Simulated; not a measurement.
# H_N in AlGaN2 (P3m1), charge +3

Aim: the structure, spin and electronic states of H_N in AlGaN2 (P3m1) with charge +3. The model is a cell of 72 host atoms with 1 N taken out and 1 H put in.

Method: plane-wave PAW DFT, PBEsol; relaxation and single points of a defect supercell at fixed charge in a uniform background.

### Step 1. The starting structure

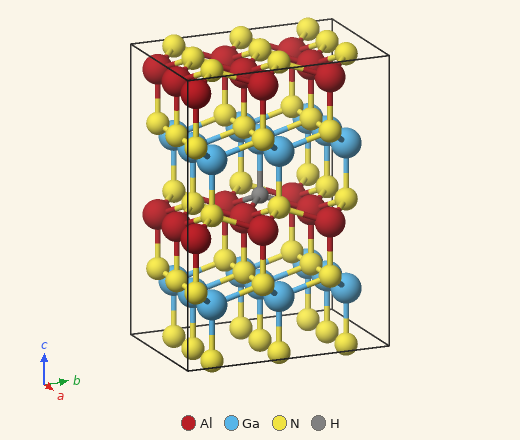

Start, viewed slightly off an axis; aluminium red, gallium blue, nitrogen yellow, hydrogen grey. Some periodic images of atoms are drawn too.

The cell holds 72 atoms: 18 Al, 18 Ga, 35 N and 1 H. Cell: a = 9.440 Å, b = 9.440 Å, c = 10.193 Å, α = 90.0°, β = 90.0°, γ = 120.0°. It derives from AlGaN2 (space group P3m1). Nearest the centre at fractional (0.556, 0.444, 0.556): H39 at 0.00 Å, Al57 at 1.91 Å, Al33 at 1.91 Å, Al65 at 1.91 Å, Ga38 at 1.96 Å, N60 at 3.07 Å, N36 at 3.07 Å, N68 at 3.07 Å. The cell carries charge +3.

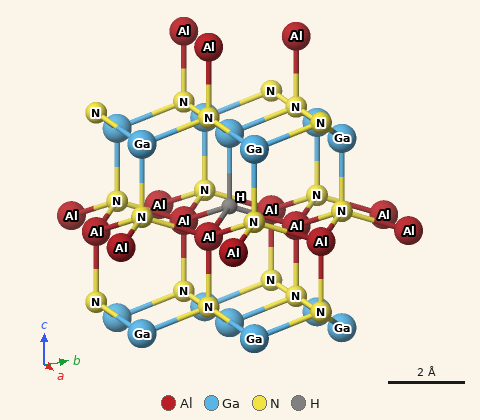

The atoms within 5 Å of the centre.

Coordinates:

```xyz
72
Lattice="9.4401 0.0000 0.0000 -4.7200 8.1753 0.0000 0.0000 0.0000 10.1926" Properties=species:S:1:pos:R:3 pbc="T T T"
Al    0.0000    0.0000    5.0939
Ga    1.5733    0.9084    2.5339
N     1.5733    0.9084    0.5736
N     0.0000    0.0000    3.1959
Al    0.0000    0.0000   10.1902
Ga    1.5733    0.9084    7.6302
N     1.5733    0.9084    5.6700
N     0.0000    0.0000    8.2923
Al   -1.5733    2.7251    5.0939
Ga    0.0000    3.6335    2.5339
N     0.0000    3.6335    0.5736
N    -1.5733    2.7251    3.1959
Al   -1.5733    2.7251   10.1902
Ga    0.0000    3.6335    7.6302
N     0.0000    3.6335    5.6700
N    -1.5733    2.7251    8.2923
Al   -3.1467    5.4502    5.0939
Ga   -1.5733    6.3586    2.5339
N    -1.5733    6.3586    0.5736
N    -3.1467    5.4502    3.1959
Al   -3.1467    5.4502   10.1902
Ga   -1.5733    6.3586    7.6302
N    -1.5733    6.3586    5.6700
N    -3.1467    5.4502    8.2923
Al    3.1467    0.0000    5.0939
Ga    4.7200    0.9084    2.5339
N     4.7200    0.9084    0.5736
N     3.1467    0.0000    3.1959
Al    3.1467    0.0000   10.1902
Ga    4.7200    0.9084    7.6302
N     4.7200    0.9084    5.6700
N     3.1467    0.0000    8.2923
Al    1.5733    2.7251    5.0939
Ga    3.1467    3.6335    2.5339
N     3.1467    3.6335    0.5736
N     1.5733    2.7251    3.1959
Al    1.5733    2.7251   10.1902
Ga    3.1467    3.6335    7.6302
H     3.1467    3.6335    5.6700
N     1.5733    2.7251    8.2923
Al    0.0000    5.4502    5.0939
Ga    1.5733    6.3586    2.5339
N     1.5733    6.3586    0.5736
N     0.0000    5.4502    3.1959
Al    0.0000    5.4502   10.1902
Ga    1.5733    6.3586    7.6302
N     1.5733    6.3586    5.6700
N     0.0000    5.4502    8.2923
Al    6.2934    0.0000    5.0939
Ga    7.8667    0.9084    2.5339
N     7.8667    0.9084    0.5736
N     6.2934    0.0000    3.1959
Al    6.2934    0.0000   10.1902
Ga    7.8667    0.9084    7.6302
N     7.8667    0.9084    5.6700
N     6.2934    0.0000    8.2923
Al    4.7200    2.7251    5.0939
Ga    6.2934    3.6335    2.5339
N     6.2934    3.6335    0.5736
N     4.7200    2.7251    3.1959
Al    4.7200    2.7251   10.1902
Ga    6.2934    3.6335    7.6302
N     6.2934    3.6335    5.6700
N     4.7200    2.7251    8.2923
Al    3.1467    5.4502    5.0939
Ga    4.7200    6.3586    2.5339
N     4.7200    6.3586    0.5736
N     3.1467    5.4502    3.1959
Al    3.1467    5.4502   10.1902
Ga    4.7200    6.3586    7.6302
N     4.7200    6.3586    5.6700
N     3.1467    5.4502    8.2923
```

Known beforehand: the electronic dielectric constant, (5.11, 5.11, 5.28), and the static one, (9.11, 9.11, 10.27), from a response run on this crystal (DFPT, PBEsol) at that run's own cell.

The cell's shortest repeat is 9.4 Å.

The run is spin-polarised, with the moment locked to 1 μB.

### Step 2. Relaxing the atoms, PBEsol

Each atom starts 0.05 Å or so off its site in a random direction: a symmetric start keeps its symmetry, and would miss off-centre moves and Jahn–Teller distortions. Forces are taken at one point at (¼, ¼, ¼). The cell holds 3 electrons fewer than the neutral one, with a uniform background that keeps it neutral on the whole. The electron count is odd, so at least one spin is unpaired; this run locks the moment at 1 μB.

Contents of qp3_M1.relax/input.yaml:

```yaml
crystal:
  lattice:
    - [9.44005648, 0.0, 0.0]
    - [-4.72002824, 8.17532872, 0.0]
    - [0.0, 0.0, 10.19263602]
  atoms:
    - { symbol: Al, position: [0.0, 0.0, 0.49976451] }
    - { symbol: Ga, position: [0.22222222, 0.11111111, 0.24860215] }
    - { symbol: "N", position: [0.22222222, 0.11111111, 0.05627952] }
    - { symbol: "N", position: [0.0, 0.0, 0.31355382] }
    - { symbol: Al, position: [0.0, 0.0, 0.99976451] }
    - { symbol: Ga, position: [0.22222222, 0.11111111, 0.74860215] }
    - { symbol: "N", position: [0.22222222, 0.11111111, 0.55627952] }
    - { symbol: "N", position: [0.0, 0.0, 0.81355382] }
    - { symbol: Al, position: [0.0, 0.33333333, 0.49976451] }
    - { symbol: Ga, position: [0.22222222, 0.44444444, 0.24860215] }
    - { symbol: "N", position: [0.22222222, 0.44444444, 0.05627952] }
    - { symbol: "N", position: [0.0, 0.33333333, 0.31355382] }
    - { symbol: Al, position: [0.0, 0.33333333, 0.99976451] }
    - { symbol: Ga, position: [0.22222222, 0.44444444, 0.74860215] }
    - { symbol: "N", position: [0.22222222, 0.44444444, 0.55627952] }
    - { symbol: "N", position: [0.0, 0.33333333, 0.81355382] }
    - { symbol: Al, position: [0.0, 0.66666667, 0.49976451] }
    - { symbol: Ga, position: [0.22222222, 0.77777778, 0.24860215] }
    - { symbol: "N", position: [0.22222222, 0.77777778, 0.05627952] }
    - { symbol: "N", position: [0.0, 0.66666667, 0.31355382] }
    - { symbol: Al, position: [0.0, 0.66666667, 0.99976451] }
    - { symbol: Ga, position: [0.22222222, 0.77777778, 0.74860215] }
    - { symbol: "N", position: [0.22222222, 0.77777778, 0.55627952] }
    - { symbol: "N", position: [0.0, 0.66666667, 0.81355382] }
    - { symbol: Al, position: [0.33333333, 0.0, 0.49976451] }
    - { symbol: Ga, position: [0.55555556, 0.11111111, 0.24860215] }
    - { symbol: "N", position: [0.55555556, 0.11111111, 0.05627952] }
    - { symbol: "N", position: [0.33333333, 0.0, 0.31355382] }
    - { symbol: Al, position: [0.33333333, 0.0, 0.99976451] }
    - { symbol: Ga, position: [0.55555556, 0.11111111, 0.74860215] }
    - { symbol: "N", position: [0.55555556, 0.11111111, 0.55627952] }
    - { symbol: "N", position: [0.33333333, 0.0, 0.81355382] }
    - { symbol: Al, position: [0.33333333, 0.33333333, 0.49976451] }
    - { symbol: Ga, position: [0.55555556, 0.44444444, 0.24860215] }
    - { symbol: "N", position: [0.55555556, 0.44444444, 0.05627952] }
    - { symbol: "N", position: [0.33333333, 0.33333333, 0.31355382] }
    - { symbol: Al, position: [0.33333333, 0.33333333, 0.99976451] }
    - { symbol: Ga, position: [0.55555556, 0.44444444, 0.74860215] }
    - { symbol: H, position: [0.55555556, 0.44444444, 0.55627952] }
    - { symbol: "N", position: [0.33333333, 0.33333333, 0.81355382] }
    - { symbol: Al, position: [0.33333333, 0.66666667, 0.49976451] }
    - { symbol: Ga, position: [0.55555556, 0.77777778, 0.24860215] }
    - { symbol: "N", position: [0.55555556, 0.77777778, 0.05627952] }
    - { symbol: "N", position: [0.33333333, 0.66666667, 0.31355382] }
    - { symbol: Al, position: [0.33333333, 0.66666667, 0.99976451] }
    - { symbol: Ga, position: [0.55555556, 0.77777778, 0.74860215] }
    - { symbol: "N", position: [0.55555556, 0.77777778, 0.55627952] }
    - { symbol: "N", position: [0.33333333, 0.66666667, 0.81355382] }
    - { symbol: Al, position: [0.66666667, 0.0, 0.49976451] }
    - { symbol: Ga, position: [0.88888889, 0.11111111, 0.24860215] }
    - { symbol: "N", position: [0.88888889, 0.11111111, 0.05627952] }
    - { symbol: "N", position: [0.66666667, 0.0, 0.31355382] }
    - { symbol: Al, position: [0.66666667, 0.0, 0.99976451] }
    - { symbol: Ga, position: [0.88888889, 0.11111111, 0.74860215] }
    - { symbol: "N", position: [0.88888889, 0.11111111, 0.55627952] }
    - { symbol: "N", position: [0.66666667, 0.0, 0.81355382] }
    - { symbol: Al, position: [0.66666667, 0.33333333, 0.49976451] }
    - { symbol: Ga, position: [0.88888889, 0.44444444, 0.24860215] }
    - { symbol: "N", position: [0.88888889, 0.44444444, 0.05627952] }
    - { symbol: "N", position: [0.66666667, 0.33333333, 0.31355382] }
    - { symbol: Al, position: [0.66666667, 0.33333333, 0.99976451] }
    - { symbol: Ga, position: [0.88888889, 0.44444444, 0.74860215] }
    - { symbol: "N", position: [0.88888889, 0.44444444, 0.55627952] }
    - { symbol: "N", position: [0.66666667, 0.33333333, 0.81355382] }
    - { symbol: Al, position: [0.66666667, 0.66666667, 0.49976451] }
    - { symbol: Ga, position: [0.88888889, 0.77777778, 0.24860215] }
    - { symbol: "N", position: [0.88888889, 0.77777778, 0.05627952] }
    - { symbol: "N", position: [0.66666667, 0.66666667, 0.31355382] }
    - { symbol: Al, position: [0.66666667, 0.66666667, 0.99976451] }
    - { symbol: Ga, position: [0.88888889, 0.77777778, 0.74860215] }
    - { symbol: "N", position: [0.88888889, 0.77777778, 0.55627952] }
    - { symbol: "N", position: [0.66666667, 0.66666667, 0.81355382] }
  host:
    repeats: [3, 3, 2]
    atoms:
      - { symbol: Al, position: [0.0, 0.0, 0.99952902] }
      - { symbol: Ga, position: [0.66666667, 0.33333333, 0.4972043] }
      - { symbol: "N", position: [0.66666667, 0.33333333, 0.11255905] }
      - { symbol: "N", position: [0.0, 0.0, 0.62710764] }
total_charge: 3
basis:
  ecutwfc: 420
  xc_grid: 2
hamiltonian:
  xc: pbesol
kpoints:
  mp_grid: { grid: [1, 1, 1], shift: [0.25, 0.25, 0.25] }
magnetization:
  spin_polarized: true
  initial_magnetization: 1
  spin_locking: { lock_magnetization: hard }
scf:
  occupations: { method: fixed }
  max_iter: 60
output:
  forces: true
  charged_corrections:
    epsilon: [5.11, 5.11, 5.28]
    static_epsilon: [9.11, 9.11, 10.27]
    defect_position: [0.555556, 0.444444, 0.55628]
relax:
  f_tol: 0.02
  max_steps: 80
  random_displacement: { amplitude: 0.05, seed: 7236 }
checkpoint:
  write: "../qp3_M1.relax.run"
  compress: false
  write_wavefunctions: true
  write_every: 100000
```

On the command line:

```bash
> dft run input.yaml --threads 4 --pin off --max-ram 7536MiB --backend cpu --events-out ev --progress --plain --runs-dir out
```

Numbers of over 12 decimals in the logs are rounded to 6 here.

The program printed:

```text
[... repeated set-up lines and file paths are left out, and long positions are rounded to six places ...]
Engine: dft, aarch64-unknown-linux-gnu
Pseudopotentials: kind: paw
Pseudopotential: Al, paw, valence charge 3, recommended cutoff 420 eV (normal), Al.paw
Pseudopotential: Ga, paw, valence charge 13, recommended cutoff 420 eV (normal), Ga.paw
Pseudopotential: N, paw, valence charge 5, recommended cutoff 420 eV (normal), N.paw
Pseudopotential: H, paw, valence charge 1, recommended cutoff 420 eV (normal), H.paw
Functional definition: PBEsol
  exchange = pbesol_x
  correlation = pbesol_c
Crystal: 72 atoms, lattice volume = 786.622 Å³
Basis set: ecut = 420 eV, 15335 PW (Γ), exchange–correlation on 128×128×144 points (8 copies of the dense FFT grid, shifted against one another)
Bands: 303, of which v1, the nominal top of the filled ones, is band 231 counted from 1 (230 counted from 0)
Symmetry: 1 space group operations
k-points: 1
Non-local potential: Al, projectors of the file, l = 0: 2, l = 1: 2, l = 2: 1
Non-local potential: Ga, projectors of the file, l = 0: 2, l = 1: 2, l = 2: 3, l = 3: 1
Non-local potential: N, projectors of the file, l = 0: 2, l = 1: 2, l = 2: 1
Non-local potential: H, projectors of the file, l = 0: 2, l = 1: 1
PAW form: soft (Blöchl's): semilocal exchange-correlation on the pseudo side does not see the compensation charge
PAW frozen core: Al, regenerated for the run's functional, and the local potential with it (the file was generated under x = pbe(κ = 0.804, μ = 0.219515), c = pbe(β = 0.066725))
PAW frozen core: Ga, regenerated for the run's functional, and the local potential with it (the file was generated under x = pbe(κ = 0.804, μ = 0.219515), c = pbe(β = 0.066725))
PAW frozen core: N, regenerated for the run's functional, and the local potential with it (the file was generated under x = pbe(κ = 0.804, μ = 0.219515), c = pbe(β = 0.066725))
PAW one-centre angular grid: Al, 110 points (default); XC on 64 Gauss nodes
PAW one-centre angular grid: Ga, 590 points (default); XC on 64 Gauss nodes
PAW one-centre angular grid: N, 110 points (default); XC on 64 Gauss nodes
PAW one-centre angular grid: H, 110 points (default); XC on 64 Gauss nodes
Initial density: superposition of atomic densities (chi_scale 0.1, normalization cell, long waves kept (reshape's long-wave potential 0.27 eV rms))
Starting moments: Σ|m| = 1 μB on 72 of 72 sites
Initial wavefunctions: pseudopotential atomic-orbital guess
Functional: x = pbesol(κ = 0.804, μ = 0.123457), c = pbesol(β = 0.046)
SCF iter   1: F=—  HF=-90216.261178 eV  |F-HF|=—  |Δ(HF+E_count)|=         —  Δρ=6.24e-2 (↑6.24e-2 ↓6.22e-2)  dr2=1.21e2  dr2_m=2.92e-2  M=1.000 μB ∫|m|=1.015 μB  β_m=0.30  ethr=3.10e-3  ⟨swp⟩=5.0  Hψ=1733  notcnv=0  defer=140
preconditioner: auto → Resta (q_TF=auto, 2.496 Å⁻¹)  ε∞=3.9  [insulator: Δε(μ)=0.076 eV  Ē_g=16.757 eV  n_scr=212 (ndim 8)  ℏωp=28.4 eV  f_vac=0.000  ε∞_Penn≈3.9]
spin=Collinear: Resta preconditioning applied to the charge; magnetization (m = ρ↑ − ρ↓) channel mixes plain (no charge-response kernel on spin).
SCF iter   2: F=—  HF=-90189.044420 eV  |F-HF|=—  |Δ(HF+E_count)|=    2.72e1  Δρ=3.45e-2 (↑3.44e-2 ↓3.45e-2)  dr2=3.53e1  dr2_m=1.42e-2  M=1.000 μB ∫|m|=1.028 μB  β_m=0.46  ethr=3.10e-3  ⟨swp⟩=3.0  Hψ=1090  notcnv=0  defer=140
SCF iter   3: F=—  HF=-90178.059636 eV  |F-HF|=—  |Δ(HF+E_count)|=    1.10e1  Δρ=1.20e-2 (↑1.18e-2 ↓1.20e-2)  dr2=3.11e0  dr2_m=2.50e-3  M=1.000 μB ∫|m|=1.070 μB  β_m=0.67  ethr=3.10e-3  ⟨swp⟩=3.5  Hψ=1091  notcnv=0  defer=141
SCF iter   4: F=—  HF=-90177.148313 eV  |F-HF|=—  |Δ(HF+E_count)|=   9.11e-1  Δρ=2.24e-3 (↑1.98e-3 ↓2.24e-3)  dr2=1.41e-1  dr2_m=1.31e-3  M=1.000 μB ∫|m|=1.115 μB  β_m=0.77  ethr=6.74e-4  ⟨swp⟩=3.0  Hψ=1087  notcnv=0  defer=141
[...]
Magnetization: 1.0000 μB (231.0000 up, 230.0000 down)
Absolute magnetization: 1.1298 μB (∫|ρ↑−ρ↓|, with the PAW one-centre terms)
Spin contamination: 0.0006 ħ² per cell (⟨S²⟩ above its minimum at these occupations)
Per-site moments (μB) at R_I (Å): [(9.460006658348876e-5, 0.782187), (0.00285986, 0.796589), (0.017040, 0.780329), [... 69 left out ...]
Free energy (F): -90180.350447 eV
Harris-Foulkes:  -90180.350447 eV  (|F-HF|=2.97e-9)
Internal energy: -90180.350447 eV  (E = F + TS)
E sigma→0 (E₀):  -90180.350447 eV
Fermi energy:    7.969289 (↑ 7.969289, ↓ 7.939715) eV
--- Per-component energies (eV) ---
  E_band       = -83.691567
  E_kinetic    = 7127.315446
  E_local      = -46521.342787  (includes V_loc(G=0)·N_el)
  E_nonlocal   = 9508.972419
  E_hartree    = 21150.115604
  E_xc         = -4028.751952
  E_vxc        = -4238.690192  (∫ρ·V_xc dr)
  E_paw        = -47637.893171  (= ΣΔE_a)
  E_vpaw       = -8260.178480  (= ΣTr[D̂ρ^β])
  E_aug_tail   = 0.001047  (compensation charges beyond the density's cutoff)
  E_ewald      = -29795.628615
  E_core_change = 16.861562  (= ΣΔE_core)
  E_smearing   = -0.000000  (= −TS)
  E_closure    = 0.000000  (closes the sum)
  E_deformation_potential = 52.549351  (in the stress; not in F)
  Σ components = -90180.350447   (vs F -90180.350447, Δ=0.00e0)
--- Forces (eV/Å), atoms counted from 1 ---
  atom   1  Al    -0.00167586     0.00306393    -0.00171539
  atom   2  Ga     0.00490589     0.00244312     0.00022458
  [... 4 atoms left out ...]
  atom   7  N      0.00095480    -0.00020035     0.00097519
  [... 25 atoms left out ...]
  atom  33  Al     0.00528723     0.00291862     0.00266483
  atom  34  Ga     0.00520049     0.00126525     0.01361930
  [... 1 atom left out ...]
  atom  36  N     -0.00394245    -0.00267134    -0.00487503
  [... 1 atom left out ...]
  atom  38  Ga    -0.00426333    -0.00166089     0.00738344
  atom  39  H     -0.00323287    -0.00119473    -0.00597348
  [... 17 atoms left out ...]
  atom  57  Al     0.00426086    -0.00452524    -0.00326596
  [... 2 atoms left out ...]
  atom  60  N     -0.00758960    -0.00027028    -0.00179426
  [... 4 atoms left out ...]
  atom  65  Al    -0.00129412     0.00439268    -0.00411335
  [... 2 atoms left out ...]
  atom  68  N     -0.00287163    -0.00502011    -0.00072025
  [... 4 atoms left out ...]
  max |Σ_I F_I| component: 1.23e-4 eV/Å
--- Charged-cell corrections in eV (Makov–Payne, q = +3.000 e, ε = [9.110, 9.110, 10.270]) ---
  F (periodic)     = -90180.350447  (uncorrected; the corrections below are reported, never added to it)
  E_corr1          = +2.112095  (monopole, q²α_M/2ε̄L, of the cell on which ε is isotropic)
  F Makov-Payne    = -90178.238352  (F + E_corr1; no measured alignment; for a localised charge, not one spread in a band: unchecked)
  no potential alignment in this run, which stands beside a crystal: run the host's input off dft write-host-input, and read the two finished runs by dft place-levels (neither reads a slab, a wire or a sheet, whose cell leaves a vacuum)
--- Band table (eV) ---
  k-point 0 ↑: bands = ["-7.1355", "-6.9561", "-6.8493", "-6.8222", [... 295 left out ...] "17.4606", "17.5545", "17.6162", "17.6497"]
  k-point 0 ↓: bands = ["-7.1105", "-6.9261", "-6.8209", "-6.7912", [... 295 left out ...] "17.4775", "17.5717", "17.6268", "17.6615"]
--- Relaxed structure (7 steps of the walk, 7 accepted, 0 SCFs on fresh bases) ---
  F+E_penalty+E_count = -90180.35044698 eV   max|allowed force component| = 1.537e-2 eV/Å
  atoms:
    - { symbol: Al, position: [-0.000197, 0.000226, 0.500212] }
    - { symbol: Ga, position: [0.220248, 0.109434, 0.246599] }
    [... 4 atoms left out ...]
    - { symbol: N, position: [0.222804, 0.110933, 0.556840] }
    [... 25 atoms left out ...]
    - { symbol: Al, position: [0.309964, 0.321772, 0.493079] }
    - { symbol: Ga, position: [0.554722, 0.444694, 0.245579] }
    [... 1 atom left out ...]
    - { symbol: N, position: [0.334013, 0.334096, 0.312536] }
    [... 1 atom left out ...]
    - { symbol: Ga, position: [0.555025, 0.444590, 0.781046] }
    - { symbol: H, position: [0.556075, 0.443491, 0.548594] }
    [... 17 atoms left out ...]
    - { symbol: Al, position: [0.677068, 0.322431, 0.493155] }
    [... 2 atoms left out ...]
    - { symbol: N, position: [0.665411, 0.333991, 0.312510] }
    [... 4 atoms left out ...]
    - { symbol: Al, position: [0.678059, 0.689877, 0.493088] }
    [... 2 atoms left out ...]
    - { symbol: N, position: [0.665523, 0.665457, 0.312635] }
    [... 4 atoms left out ...]
[key lines of the parts left out:]
SCF converged after 7 iterations
```

Run time: 2.7 min. Hardware: 4 threads of Arm Neoverse V2, shared host; peak memory 2.8 GiB; 11 min of CPU time.

Relaxation path:

| step | energy less that of the first step (eV) | largest force component (eV/Å) |
| --- | --- | --- |
| 1 | 0.0000 | 3.2858 |
| 2 | -2.4897 | 1.2329 |
| 3 | -3.1138 | 0.2958 |
| 4 | -3.1459 | 0.2421 |
| 5 | -3.1808 | 0.1140 |
| 6 | -3.1872 | 0.0294 |
| 7 | -3.1875 | 0.0154 |

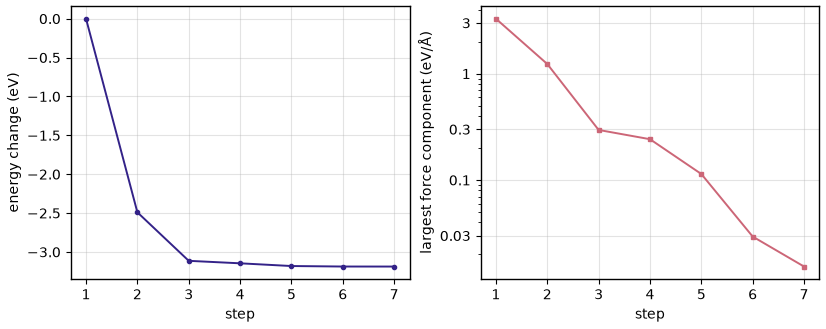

Energy and largest force along the relaxation.

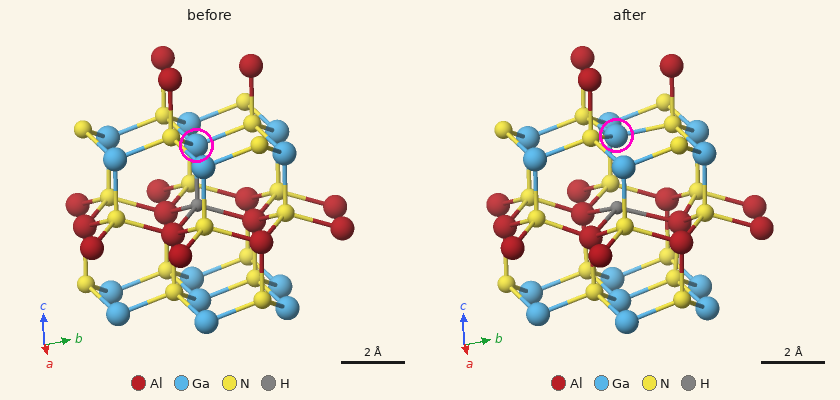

Before and after: the atoms that start within 5 Å of the centre. Ga38, which moves most, is ringed if it is among them.

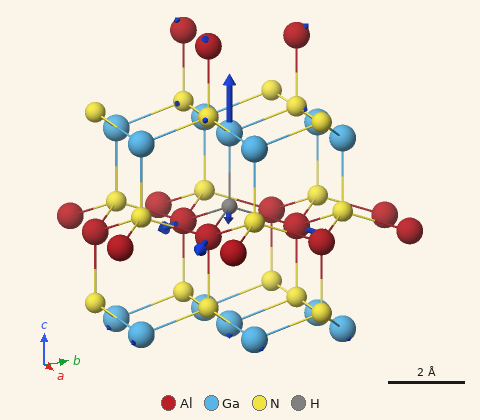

Displacements in the relaxation from the typed sites near the centre, exaggerated, the mean shift taken out; the longest in the cell stands for 0.33 Å.

The atoms that moved most (Å, from the sites as typed, ahead of the random displacement, the mean shift of all atoms taken out):

| atom | dx | dy | dz | length |
| --- | --- | --- | --- | --- |
| Ga38 | -0.001 | 0.000 | 0.332 | 0.332 |
| Al65 | 0.003 | 0.189 | -0.067 | 0.200 |
| Al33 | -0.161 | -0.095 | -0.067 | 0.199 |
| Al57 | 0.154 | -0.090 | -0.066 | 0.191 |
| H39 | 0.014 | -0.009 | -0.077 | 0.079 |
| Al61 | 0.028 | -0.016 | 0.026 | 0.042 |
| Al69 | 0.003 | 0.026 | 0.025 | 0.036 |
| Al37 | -0.019 | -0.014 | 0.026 | 0.035 |

The largest force component ends at 0.0154 eV/Å, within the tolerance of 0.02 eV/Å. The energy fell by 3.19 eV, counted from the randomly displaced start.

Neighbours of H39 at the end:

| atom | distance (Å) |
| --- | --- |
| Al57 | 2.058 |
| Al33 | 2.090 |
| Al65 | 2.092 |
| Ga38 | 2.369 |
| N60 | 2.999 |
| N68 | 3.013 |
| N36 | 3.014 |
| Ga34 | 3.089 |
| N31 | 3.131 |
| N63 | 3.131 |
| N7 | 3.144 |
| N71 | 3.147 |

(Part 1 of 2 ends here.)

[Logs are printed without paths, hosts, clocks, repeated set-up lines and the standing remarks that a program may print on its own settings, such as how far it seeks lower states.]

[Hosts, paths, dates, database ids (printed as entryN), source tags and the programs' standing remarks are cut or masked in the printed files.]

[A defect's name tells the site on which it was built; relaxed atoms can leave that site.]

[For some hosts the program warned that the k-mesh of the response run may be too coarse for force constants and the static dielectric constant; such warnings are not shown here.]
